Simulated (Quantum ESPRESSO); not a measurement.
**Collinear magnetic orders of CuF2 with Quantum ESPRESSO**

A self-consistent run ends on one state, which hangs on the start. Several orders of CuF2 are started in Quantum ESPRESSO and their energies compared.

Program: Quantum ESPRESSO 7.5. Level of theory: PBE with U = 6 eV on Cu d (ortho-atomic projectors); plane waves with GBRV 1.5 PBE potentials, no spin-orbit coupling. Results are calculated unless marked as measured.

## (1) Set-up

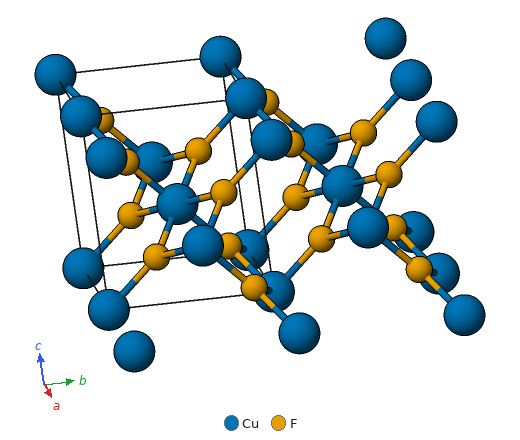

The starting structure, seen slightly off an axis (copper blue, fluorine orange). 2×2×1 cells are drawn. Bonds to atoms that aren't drawn are left out. Some periodic images of atoms are drawn too.

The cell comes from the Crystallography Open Database.

## (2) Run 1, typed as ferro ++

The signs are those of the starting moments on the seeded atoms, the atoms that are given a moment.

Contents of pw.in:

```
&CONTROL
  calculation = 'scf'
  prefix = 'pwscf'
  outdir = './tmp'
  pseudo_dir = './pseudo'
  disk_io = 'nowf'
/
&SYSTEM
  ibrav = 0
  celldm(1) = 8
  nat = 6
  ntyp = 2
  ecutwfc = 40
  ecutrho = 280
  nbnd = 45
  occupations = 'smearing'
  smearing = 'fd'
  degauss = 0.00367493
  nspin = 2
  starting_magnetization(1) = 0.0526
  starting_magnetization(2) = 0
/
&ELECTRONS
  conv_thr = 1.2d-08
  electron_maxstep = 150
  mixing_beta = 0.3
/
ATOMIC_SPECIES
Cu     63.5460 cu_pbe_v1.2.uspp.F.UPF
F      18.9984 f_pbe_v1.4.uspp.F.UPF
CELL_PARAMETERS alat
   0.7842363417197    0.0000000000000    0.0000000000000
   0.0000000000000    1.0724195757251    0.0000000000000
  -0.6583022279400    0.0000000000000    1.0768918614287
ATOMIC_POSITIONS crystal
Cu      0.0000000000    0.0000000000    0.0000000000
Cu      0.0000000000    0.5000000000    0.5000000000
F       0.2560000000    0.3000000000    0.3000000000
F       0.7440000000    0.8000000000    0.2000000000
F       0.7440000000    0.7000000000    0.7000000000
F       0.2560000000    0.2000000000    0.8000000000
K_POINTS automatic
8 8 8 0 0 0
HUBBARD {ortho-atomic}
U Cu-3d 6.0000
```

On the command line:

```sh
$ OMP_NUM_THREADS=1 mpirun -n 4 pw.x -nk 4 -in pw.in > pw.out
```

Output:

```text
Program PWSCF v.7.5 starts

     Message from routine setup:
     using ibrav=0 with symmetry is DISCOURAGED, use correct ibrav instead

     K-points division:     npool     =       4
     Subspace diagonalization in iterative solution of the eigenvalue problem:

     G-vector sticks info
     --------------------
     sticks:   dense  smooth     PW     G-vecs:    dense   smooth      PW
     Sum        1201     691    225                36723    15901    2969

     Using Slab Decomposition

     bravais-lattice index     =            0
     lattice parameter (alat)  =       8.0000  a.u.
     unit-cell volume          =     463.7178 (a.u.)^3
     number of atoms/cell      =            6
     number of atomic types    =            2
     number of electrons       =        66.00
     number of Kohn-Sham states=           45
     kinetic-energy cutoff     =      40.0000  Ry
     charge density cutoff     =     280.0000  Ry
     scf convergence threshold =      1.2E-08
     mixing beta               =       0.3000
     number of iterations used =            8  plain     mixing
     Exchange-correlation=  SLA  PW   PBX  PBC
                           (   1   4   3   4   0   0   0)
     Hubbard projectors: ortho-atomic
     Hubbard parameters of DFT+U (Dudarev formulation) in eV:
     U(Cu-3d) =  6.0000

     Internal variables: lda_plus_u =T, lda_plus_u_kind = 0

     Internal variables: orbital_resolved =F, hub_pot_fix =F, apply_U = F

     celldm(1)=   8.000000  celldm(2)=   0.000000  celldm(3)=   0.000000
     celldm(4)=   0.000000  celldm(5)=   0.000000  celldm(6)=   0.000000

     crystal axes: (cart. coord. in units of alat)
               a(1) = (   0.784236   0.000000   0.000000 )
               a(2) = (   0.000000   1.072420   0.000000 )
               a(3) = (  -0.658302   0.000000   1.076892 )

     reciprocal axes: (cart. coord. in units 2 pi/alat)
               b(1) = (  1.275126 -0.000000  0.779482 )
               b(2) = (  0.000000  0.932471 -0.000000 )
               b(3) = (  0.000000  0.000000  0.928598 )

     PseudoPot. # 1 for Cu read from file:
     cu_pbe_v1.2.uspp.F.UPF
     Pseudo is Ultrasoft + core correction, Zval = 19.0
     Generated by new atomic code, or converted to UPF format
     Using radial grid of  867 points,  6 beta functions with:
                l(1) =   0
                l(2) =   0
                l(3) =   1
                l(4) =   1
                l(5) =   2
                l(6) =   2
     Q(r) pseudized with  8 coefficients,  rinner =    1.150   1.150   1.150
                                                       1.150   1.150

     PseudoPot. # 2 for F  read from file:
     f_pbe_v1.4.uspp.F.UPF
     Pseudo is Ultrasoft, Zval =  7.0
     Generated by new atomic code, or converted to UPF format
     Using radial grid of  799 points,  4 beta functions with:
                l(1) =   0
                l(2) =   0
                l(3) =   1
                l(4) =   1
     Q(r) pseudized with  8 coefficients,  rinner =    0.950   0.950   0.950

     atomic species   valence    mass     pseudopotential
     Cu               19.00    63.54600     Cu( 1.00)
     F                 7.00    18.99840     F ( 1.00)

     Starting magnetic structure
     atomic species   magnetization
     Cu              0.053
     F               0.000

      4 Sym. Ops., with inversion, found ( 2 have fractional translation)

   Cartesian axes

     site n.     atom                  positions (alat units)
         1        Cu     tau(   1) = (   0.0000000   0.0000000   0.0000000  )
         2        Cu     tau(   2) = (  -0.3291511   0.5362098   0.5384459  )
         3        F      tau(   3) = (   0.0032738   0.3217259   0.3230676  )
         4        F      tau(   4) = (   0.4518114   0.8579357   0.2153784  )
         5        F      tau(   5) = (   0.1226603   0.7506937   0.7538243  )
         6        F      tau(   6) = (  -0.3258773   0.2144839   0.8615135  )

     number of k points=   170  Fermi-Dirac smearing, width (Ry)=  0.0037

     Number of k-points >= 100: set verbosity='high' to print them.

     Dense  grid:    36723 G-vectors     FFT dimensions: (  36,  48,  54)

     Smooth grid:    15901 G-vectors     FFT dimensions: (  25,  36,  48)

     Generating pointlists ...
     new r_m :   0.1858 (alat units)  1.4865 (a.u.) for type    1
     new r_m :   0.1858 (alat units)  1.4865 (a.u.) for type    2

     Initial potential from superposition of free atoms

     starting charge      64.0000, renormalised to      66.0000

     STARTING HUBBARD OCCUPATIONS:

     =================== HUBBARD OCCUPATIONS ===================
     ------------------------ ATOM    1 ------------------------
     Tr[ns(  1)] (up, down, total) =   5.00000  3.00000  8.00000
     Atomic magnetic moment for atom   1 =   2.00000
     [... lines left out ...]
     ------------------------ ATOM    2 ------------------------
     Tr[ns(  2)] (up, down, total) =   5.00000  3.00000  8.00000
     Atomic magnetic moment for atom   2 =   2.00000
     [... lines left out ...]
     Number of occupied Hubbard levels =   16.0000

     Atomic wfc used for Hubbard projectors are orthogonalized

     Starting wfcs are   42 randomized atomic wfcs +    3 random wfcs

     Self-consistent Calculation

     iteration #  1     ecut=    40.00 Ry     beta= 0.30
     Davidson diagonalization with overlap
     ethr =  1.00E-02,  avg # of iterations =  5.6

     =================== HUBBARD OCCUPATIONS ===================
     ------------------------ ATOM    1 ------------------------
     Tr[ns(  1)] (up, down, total) =   4.93053  4.08171  9.01224
     Atomic magnetic moment for atom   1 =   0.84882
     [... lines left out ...]
     ------------------------ ATOM    2 ------------------------
     Tr[ns(  2)] (up, down, total) =   4.93053  4.08171  9.01224
     Atomic magnetic moment for atom   2 =   0.84882
     [... lines left out ...]
     Number of occupied Hubbard levels =   18.0245

     Threshold (ethr) on eigenvalues was too large:
     Diagonalizing with lowered threshold

     Davidson diagonalization with overlap
     ethr =  9.45E-04,  avg # of iterations =  1.1

     total energy              =   -1001.72381745 Ry
     estimated scf accuracy    <       0.69839453 Ry

     total magnetization       =     2.00 Bohr mag/cell
     absolute magnetization    =     2.14 Bohr mag/cell

     iteration #  2     ecut=    40.00 Ry     beta= 0.30
     Davidson diagonalization with overlap
     ethr =  1.06E-03,  avg # of iterations =  2.0

     total energy              =   -1001.91509341 Ry
     estimated scf accuracy    <       0.07485726 Ry

     total magnetization       =     2.00 Bohr mag/cell
     absolute magnetization    =     2.06 Bohr mag/cell

     iteration #  3     ecut=    40.00 Ry     beta= 0.30
     Davidson diagonalization with overlap
     ethr =  1.13E-04,  avg # of iterations =  1.3

     total energy              =   -1001.92369730 Ry
     estimated scf accuracy    <       0.03813016 Ry

     total magnetization       =     2.00 Bohr mag/cell
     absolute magnetization    =     2.07 Bohr mag/cell

     [... further iterations left out ...]

     iteration # 14     ecut=    40.00 Ry     beta= 0.30
     Davidson diagonalization with overlap
     ethr =  1.17E-10,  avg # of iterations =  1.1

     total energy              =   -1001.92719749 Ry
     estimated scf accuracy    <       0.00000005 Ry

     total magnetization       =     2.00 Bohr mag/cell
     absolute magnetization    =     2.11 Bohr mag/cell

     iteration # 15     ecut=    40.00 Ry     beta= 0.30
     Davidson diagonalization with overlap
     ethr =  6.96E-11,  avg # of iterations =  2.3

     total energy              =   -1001.92719759 Ry
     estimated scf accuracy    <       0.00000005 Ry

     total magnetization       =     2.00 Bohr mag/cell
     absolute magnetization    =     2.11 Bohr mag/cell

     iteration # 16     ecut=    40.00 Ry     beta= 0.30
     Davidson diagonalization with overlap
     ethr =  6.96E-11,  avg # of iterations =  2.2

     total energy              =   -1001.92719755 Ry
     estimated scf accuracy    <       0.00000002 Ry

     total magnetization       =     2.00 Bohr mag/cell
     absolute magnetization    =     2.11 Bohr mag/cell

     iteration # 17     ecut=    40.00 Ry     beta= 0.30
     Davidson diagonalization with overlap
     ethr =  2.63E-11,  avg # of iterations =  2.0

     Magnetic moment per site  (integrated on atomic sphere of radius R)
     atom   1 (R=0.186)  charge= 16.2545  magn=  0.8259
     atom   2 (R=0.186)  charge= 16.2545  magn=  0.8259
     atom   3 (R=0.186)  charge=  6.3429  magn=  0.0780
     atom   4 (R=0.186)  charge=  6.3429  magn=  0.0780
     atom   5 (R=0.186)  charge=  6.3429  magn=  0.0780
     atom   6 (R=0.186)  charge=  6.3429  magn=  0.0780

     End of self-consistent calculation

     =================== HUBBARD OCCUPATIONS ===================
     ------------------------ ATOM    1 ------------------------
     Tr[ns(  1)] (up, down, total) =   4.96960  4.13915  9.10875
     Atomic magnetic moment for atom   1 =   0.83045
     [... lines left out ...]
     ------------------------ ATOM    2 ------------------------
     Tr[ns(  2)] (up, down, total) =   4.96960  4.13915  9.10875
     Atomic magnetic moment for atom   2 =   0.83045
     [... lines left out ...]
     Number of occupied Hubbard levels =   18.2175

     Number of k-points >= 100: set verbosity='high' to print the bands.

     the Fermi energy is     5.9197 ev

!    total energy              =   -1001.92719767 Ry
     estimated scf accuracy    <          8.5E-10 Ry
     smearing contrib. (-TS)   =      -0.00000000 Ry
     internal energy E=F+TS    =   -1001.92719767 Ry

     The total energy is F=E-TS. E is the sum of the following terms:
     one-electron contribution =    -791.55038455 Ry
     hartree contribution      =     426.20282622 Ry
     xc contribution           =    -115.06577221 Ry
     ewald contribution        =    -521.60838012 Ry
     Hubbard energy            =       0.09451300 Ry

     total magnetization       =     2.00 Bohr mag/cell
     absolute magnetization    =     2.11 Bohr mag/cell

     convergence has been achieved in  17 iterations

=------------------------------------------------------------------------------=
   JOB DONE.
=------------------------------------------------------------------------------=
```

Wall time 3.9 min (4 MPI ranks of Arm Neoverse V1, shared host); peak memory 0.95 GiB; 16 min of CPU time.

Spin moment in the atom's sphere by atom:

```
atom  spin moment in the atom's sphere (μB)
 Cu1                                  0.826
 Cu2                                  0.826
  F3                                  0.078
  F4                                  0.078
  F5                                  0.078
  F6                                  0.078
```

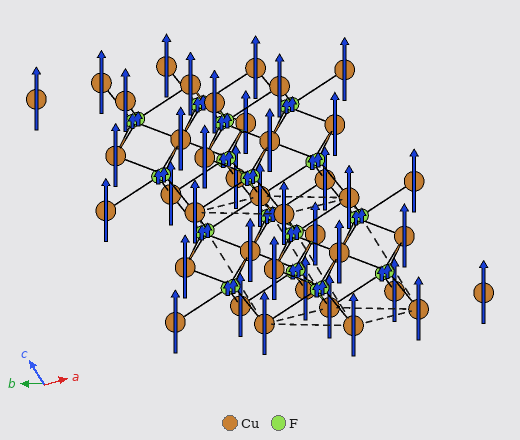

Spin moment in the atom's sphere as arrows, the longest 0.826 μB. Up and down stand for the sign. Arrows give size and sign along the axis of quantisation, drawn up and down the page. Each arrow also spans its atom, so small moments look longer than they are. Bonds to atoms that aren't drawn are left out. 2×2×2 cells are drawn. Some periodic images of atoms are drawn too.

This step gave:

```
smearing term TS       : 6.63e-12 eV
magnetization          : 2 μB
absolute magnetization : 2.111 μB
final state            : ferromagnetic
```

[end of part 1 of 3]

[Logs and program files are shortened in this print: banners, set-up blocks, solver, clock and traceback lines can be left out without a mark of their own.]

[Logs are printed without paths, hosts, clocks, repeated set-up lines and the standing remarks that a program may print on its own settings, such as how far it seeks lower states.]

[Hosts, paths, dates, database ids (printed as entryN), source tags and the programs' standing remarks are cut or masked in the printed files.]

[Where a cell is said to come from a database of computed structures, the database is the Materials Project.]
